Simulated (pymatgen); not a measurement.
# Cr₃Rh: X-ray and neutron lines compared

Cr₃Rh, cubic, space group Pm3̄n (No. 223), a = 4.638 Å (computed by DFT). Both patterns were computed from this one structure by kinematic theory, for X-rays of 0.6887 Å and neutrons of 1.594 Å (nuclear scattering alone). The axis d doesn’t depend on the wavelength, so lines of the same planes stand at the same place.

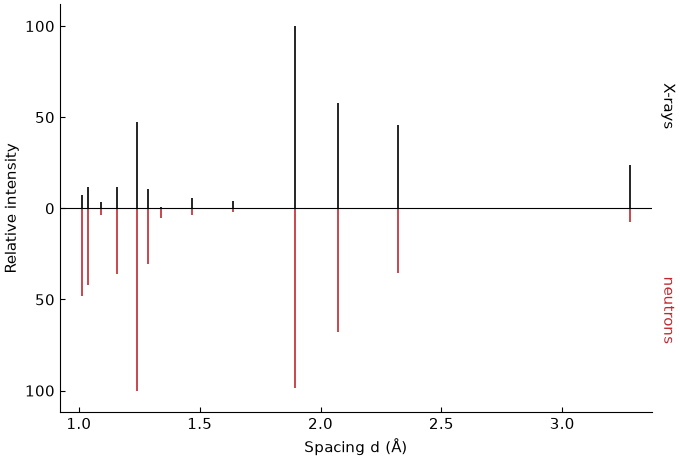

In the range that both cover, (211) (d = 1.893 Å) is the strongest line with X-rays and (321) (d = 1.240 Å) with neutrons. (321) goes from 47 % with X-rays to 100 % with neutrons. X-rays scatter from electrons, so Rh with 45 of them outweighs Cr with 24, and the atoms' scattering falls off towards small d. Neutrons scatter from nuclei, without such a fall-off, and with scattering lengths that have nothing to do with the number of electrons: 5.9 fm for Rh and 3.6 fm for Cr. The X-ray pattern was computed with B factors of 0.4 to 0.5 Å², the neutron pattern with the atoms at rest. Both patterns are scaled to their strongest line in the range shown; lines under about 0.5 % are missing. The structure is taken as given: this run doesn't tell whether it is the form that the compound takes at room conditions.

Run times and hardware (pymatgen, Cr3Rh), all on 1 thread of Arm Neoverse V2, shared host:

| run | wall time |
| --- | --- |
| X-ray powder pattern | 1.2 s |
| neutron powder pattern | 1.2 s |
